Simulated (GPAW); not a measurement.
# Mg K ELNES/XANES of MgSe (F-43m) from DFT, part 3 of 3

Aim: the near-edge shape at the Mg K edge of MgSe (F-43m), and what the core hole does to it.

GPAW 26.7.0; X-ray absorption from dipole matrix elements to empty bands, plane-wave PAW LDA.

So far. Step 5 (Spectrum with FCH, Mg atom 2): The hole costs E(hole) − E(ground) = 1304.66 eV, and the lowest empty level of the hole cell on the spectrum's mesh lies at 3.84 eV, which puts the zero at 1308.50 eV. One term is added: -12.89 eV, since the hole is spin-paired here and a spin-polarised one costs that much less in the free atom (computed apart). The photon energy is then 1295.61 eV. The tabulated edge of the element is 1303 eV.

## 7. Spectrum with HCH, Mg atom 2

The holes are 7.3 Å apart. The data set carries half a charge, which charge=0 leaves uncompensated but for the background. Half a hole is Slater's transition state, a compromise that weakens the attraction. After the field has converged, empty bands are computed with the density fixed and the dipole matrix elements are summed.

Changed against the first core-hole run: core hole from full to half.

The input, xas.py:

```python
import numpy as np
from ase import Atoms
from ase.parallel import parprint, paropen
from gpaw import GPAW, PW, FermiDirac, Mixer, MixerDif, setup_paths
from gpaw.test import gen
setup_paths.insert(0, '.')
gen('Mg', name='hch1s', xcname='LDA', corehole=(1, 0, 0.5), write_xml=True)
from gpaw.mpi import world
world.barrier()

atoms = Atoms('Se6Mg6',
    cell=[[-5.93785539, -2.96892769, -2.96892769],
     [5.93785539, -2.96892769, -2.96892769],
     [-2.96892769, -5.93785539, 2.96892769]],
    scaled_positions=[[0.875, 0.625, 0],
     [0.375, 0.125, 0],
     [0.20833333, 0.625, 0.33333333],
     [0.70833333, 0.125, 0.33333333],
     [0.54166667, 0.625, 0.66666667],
     [0.04166667, 0.125, 0.66666667],
     [0, 0, 0],
     [0.5, 0.5, 0],
     [0.33333333, 0, 0.33333333],
     [0.83333333, 0.5, 0.33333333],
     [0.66666667, 0, 0.66666667],
     [0.16666667, 0.5, 0.66666667]],
    pbc=True)
atoms.calc = calc = GPAW(legacy_gpaw=True, mode=PW(430), xc='LDA', setups={6: 'hch1s'},
    kpts={'size': (2, 2, 2), 'gamma': True}, occupations=FermiDirac(0.02),
    charge=0, mixer=Mixer(0.1, 5, 50), maxiter=150,
    convergence={'density': 0.0001}, txt='scf.txt')
energy = atoms.get_potential_energy() + calc.get_reference_energy()
ef = calc.get_fermi_level()
out = dict(energy=energy, fermi=ef, forces=atoms.get_forces().tolist())
parprint(f'all-electron energy {energy:.4f} eV, Fermi level {ef:.4f} eV')
ev = np.array([[calc.get_eigenvalues(k, s) for k in range(len(calc.get_ibz_k_points()))] for s in range(calc.get_number_of_spins())])
out['homo'], out['lumo'], out['counts'] = ev[ev < ef].max(), ev[ev > ef].min(), sorted(set((ev < ef).sum((0, 2)).tolist()))
out['filled'] = (ev[:, 0] < ef).sum(1).tolist()

from ase.units import Ha
from gpaw.xas import dipole_matrix_elements
nb = int(calc.get_number_of_electrons() / 2) + 189
top, nb = nb, nb + 8 + nb // 12
nscf = calc.fixed_density(kpts={'size': (3, 2, 3), 'gamma': True}, nbands=nb,
    convergence={'bands': top, 'eigenstates': 1e-5}, maxiter=60, txt='nscf.txt')
cell = atoms.cell.array
ops = [cell.T @ U.T @ np.linalg.inv(cell.T) for U in nscf.wfs.kd.symmetry.op_scc]
filled = [48]  # bands filled in the ground state, by spin
E = np.arange(-6, 34, 0.1)
fwhm = np.interp(E, [4, 25], [0.9, 3.5])
Y, X, zero, highest = 0, 0, 1e9, 1e9
for spin in range(nscf.get_number_of_spins()):
    wfs = nscf.wfs
    A = dipole_matrix_elements(wfs.setups[6])
    eps = np.zeros((wfs.kd.nibzkpts, nb))
    d = np.zeros((3, A.shape[1], wfs.kd.nibzkpts, nb), complex)
    for kpt in wfs.kpt_u:
        if kpt.s == spin and 6 in kpt.P_ani:
            eps[kpt.k] = kpt.eps_n * Ha
            d[:, :, kpt.k] = (kpt.weight * wfs.nspins / 2) ** 0.5 * np.inner(A, kpt.P_ani[6])
    world.sum(eps)
    world.sum(d)
    T = np.einsum('amkn,bmkn->abkn', d, d.conj()).real
    T = sum(np.einsum('ai,ijkn,bj->abkn', R, T, R) for R in ops) / len(ops)
    empty = np.ones_like(eps, bool) & (np.arange(nb) >= filled[spin])
    zero, highest = min(zero, eps[empty].min()), min(highest, eps[:, top - 1].min())
    lines = [(eps, T, empty)] if spin == 0 else lines + [(eps, T, empty)]
for eps, T, empty in lines:
    f = np.einsum('aakn->akn', T).reshape(3, -1)
    x = eps.ravel() - zero
    w = np.interp(x, E, fwhm) / 2.35482
    g = np.exp(-0.5 * ((E[:, None] - x) / w) ** 2) / (w * (2 * np.pi) ** 0.5)
    Y = Y + (f * empty.ravel()) @ g.T
    X = X + (f * ~empty.ravel()) @ g.T
out.update(E=E.round(2).tolist(), xas=Y.tolist(), xes=X.tolist(), zero=zero, valid=highest - zero, nk=len(eps), nb=nb)
for i in range(0, len(E), 10):
    parprint(f'{E[i]:7.2f}', *(f'{v:10.3e}' for v in Y[:, i]))
import json
with paropen('out.json', 'w') as f:
    json.dump(out, f)
```

Started as:

```sh
$ OMP_NUM_THREADS=1 mpirun -n 4 gpaw python xas.py
```

Numbers of over 12 decimals in the logs are rounded to 6 here.

The program printed:

```text
Input parameters:
  convergence: {density: 0.0001}
  kpts: {gamma: True,
         size: (2, 2, 2)}
  maxiter: 150
  mixer: {backend: pulay,
          beta: 0.1,
          method: separate,
          nmaxold: 5,
          weight: 50}
  mode: {ecut: 430.0,
         name: pw}
  occupations: {fixmagmom: False,
                name: fermi-dirac,
                width: 0.02}
  setups: {6: hch1s}

Initialize ...

[...]
*d    :     0.000000
--------------------------------

Diagonalizing with gridspacing h=0.050

state   all-electron     PAW
-------------------------------
2s:      -3.447792    -3.448351
2p:      -2.275196    -2.275972
*d:                   -0.027178
*f:                    0.026802
-------------------------------
all-electron energy -428079.6406 eV, Fermi level 2.5355 eV
[...]
32.00  6.188e-06  6.682e-06  6.682e-06
  33.00  5.675e-06  6.322e-06  6.322e-06
[key lines of the parts left out:]
Converged after 15 iterations.
Dipole moment: (-2.651298, 8.332919, 8.332919) |e|*Ang
Free energy:    -55.392841
Fermi level: 2.53547
```

Wall time 2.6 min (4 MPI ranks of Arm Neoverse V2, shared host); peak memory 0.4 GiB; 10 min of CPU time.

| E (eV) | first run | this run |
| --- | --- | --- |
| -2.0 | 0.00 | 0.00 |
| -1.0 | 0.00 | 0.00 |
| 0.0 | 0.00 | 0.00 |
| 1.0 | 0.27 | 0.22 |
| 2.0 | 1.82 | 0.97 |
| 3.0 | 1.69 | 0.94 |
| 4.0 | 2.28 | 1.77 |
| 5.0 | 1.78 | 2.06 |
| 6.0 | 0.81 | 1.04 |
| 7.0 | 0.95 | 1.12 |
| 8.0 | 1.00 | 1.17 |
| 9.0 | 0.73 | 0.76 |
| 10.0 | 0.88 | 0.92 |
| 11.0 | 1.06 | 1.18 |
| 12.0 | 1.03 | 1.21 |
| 13.0 | 0.78 | 0.97 |
| 14.0 | 0.63 | 0.76 |
| 15.0 | 0.67 | 0.74 |
| 16.0 | 0.80 | 0.86 |
| 17.0 | 0.87 | 0.96 |
| 18.0 | 0.82 | 0.94 |
| 19.0 | 0.74 | 0.87 |
| 20.0 | 0.66 | 0.77 |
| 21.0 | 0.61 | 0.71 |
| 22.0 | 0.62 | 0.70 |
| 23.0 | 0.62 | 0.71 |
| 24.0 | 0.60 | 0.68 |
| 25.0 | 0.56 | 0.62 |
| 26.0 | 0.55 | 0.59 |
| 27.0 | 0.57 | 0.61 |
| 28.0 | 0.62 | 0.66 |
| 29.0 | 0.66 | 0.70 |
| 30.0 | 0.68 | 0.73 |
| 31.0 | 0.67 | 0.73 |
| 32.0 | 0.62 | 0.69 |

The scaled spectrum changes by 26 % r.m.s. The highest intensity below 16 eV goes from 4.4 eV (2.67) to 4.6 eV (2.54).

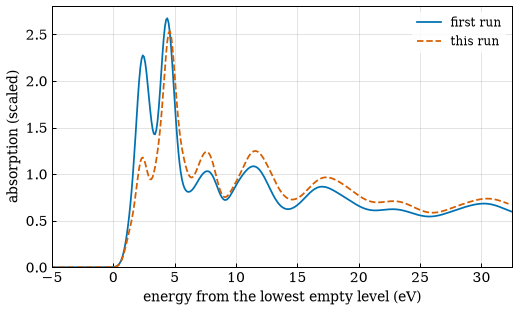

The effect of the change (core hole from full to half).

## 8. What the core hole does

Both curves are counted from their own zero, so only the shift of weight within the empty states shows.

| E (eV) | no hole | FCH |
| --- | --- | --- |
| -2.0 | 0.00 | 0.00 |
| -1.0 | 0.00 | 0.00 |
| 0.0 | 0.01 | 0.00 |
| 1.0 | 0.13 | 0.27 |
| 2.0 | 0.74 | 1.82 |
| 3.0 | 0.46 | 1.69 |
| 4.0 | 0.65 | 2.28 |
| 5.0 | 2.50 | 1.78 |
| 6.0 | 1.72 | 0.81 |
| 7.0 | 0.68 | 0.95 |
| 8.0 | 0.76 | 1.00 |
| 9.0 | 0.99 | 0.73 |
| 10.0 | 1.13 | 0.88 |
| 11.0 | 1.85 | 1.06 |
| 12.0 | 1.52 | 1.03 |
| 13.0 | 0.46 | 0.78 |
| 14.0 | 0.32 | 0.63 |
| 15.0 | 0.95 | 0.67 |
| 16.0 | 1.62 | 0.80 |
| 17.0 | 1.54 | 0.87 |
| 18.0 | 1.08 | 0.82 |
| 19.0 | 0.68 | 0.74 |
| 20.0 | 0.50 | 0.66 |
| 21.0 | 0.65 | 0.61 |
| 22.0 | 0.97 | 0.62 |
| 23.0 | 1.12 | 0.62 |
| 24.0 | 1.01 | 0.60 |
| 25.0 | 0.83 | 0.56 |
| 26.0 | 0.67 | 0.55 |
| 27.0 | 0.55 | 0.57 |
| 28.0 | 0.49 | 0.62 |
| 29.0 | 0.56 | 0.66 |
| 30.0 | 0.74 | 0.68 |
| 31.0 | 0.92 | 0.67 |
| 32.0 | 0.99 | 0.62 |

With each curve scaled to its own mean, the area from −2 to 6 eV with the hole is 8.2 against 5.3, and the centre of weight from −1 to 20 eV moves by -1.7 eV: the hole pulls the absorber's empty states down.

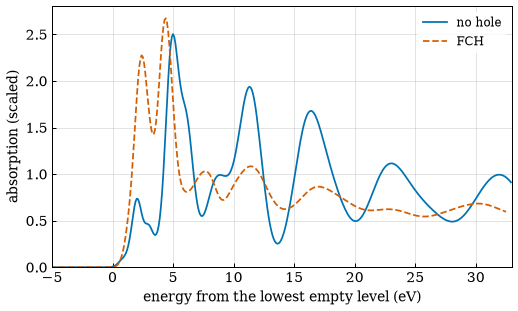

The Mg K edge with and without the core hole, each from its own zero; the highest intensity below 16 eV lies at 4.4 eV with the hole.

## 9. Summary of results

| Quantity | Value |
| --- | --- |
| absorber and edge | Mg K, atom 2 of the ground-state input (counted from 1) |
| surroundings | 4 Se at 2.57 Å (tetrahedral, site symmetry -43m) |
| highest intensity below 16 eV | 4.4 eV above the zero, height 2.67 |
| photon energy of the zero, with the added terms | 1295.6 eV (raw 1308.5 eV; LDA puts this hole about 6 eV below PBE, itself good to a few eV) |

In words: The Mg K edge of atom 2, with 4 Se at 2.57 Å (tetrahedral, site symmetry -43m), has its highest intensity of the first 16 eV at 4.4 eV above the zero, near 1300 eV in photon energy (LDA puts this hole about 6 eV below PBE, itself good to a few eV), 2.7 times the mean level of the first 20 eV (Gaussian full width 0.9 eV up to 4 eV, rising linearly to 3.5 eV at 25 eV). With each curve scaled to its own mean, the area from −2 to 6 eV with the hole is 8.2 against 5.3, and the centre of weight from −1 to 20 eV moves by -1.7 eV: the hole pulls the absorber's empty states down. The neutral-cell energy lies +0.8 eV from the charged-cell zero, a gap made of the charged-cell error and of where the added electron settles. Changing the core hole from full to half alters the shape by 26 % r.m.s., so the choice matters here. The mesh is coarse (0.46 Å⁻¹ between points), so small maxima may be mesh ripples. The structure is a computed Materials Project entry and may be a hypothetical form.

[Banner, clock and machine lines of the logs are left out without a mark of their own.]

[Logs are printed without paths, hosts, clocks, repeated set-up lines and the standing remarks that a program may print on its own settings, such as how far it seeks lower states.]

[Hosts, paths, dates, database ids (printed as entryN), source tags and the programs' standing remarks are cut or masked in the printed files.]

[Lists of maxima count a maximum above −3 eV only where it reaches 4 % of the highest in the window and stands out from its surroundings by 2 % of it (1.5 % where it reaches 55 %); shoulders and weaker maxima are passed over, and of the rest the first, up to two pre-edge ones and the few strongest are named.]
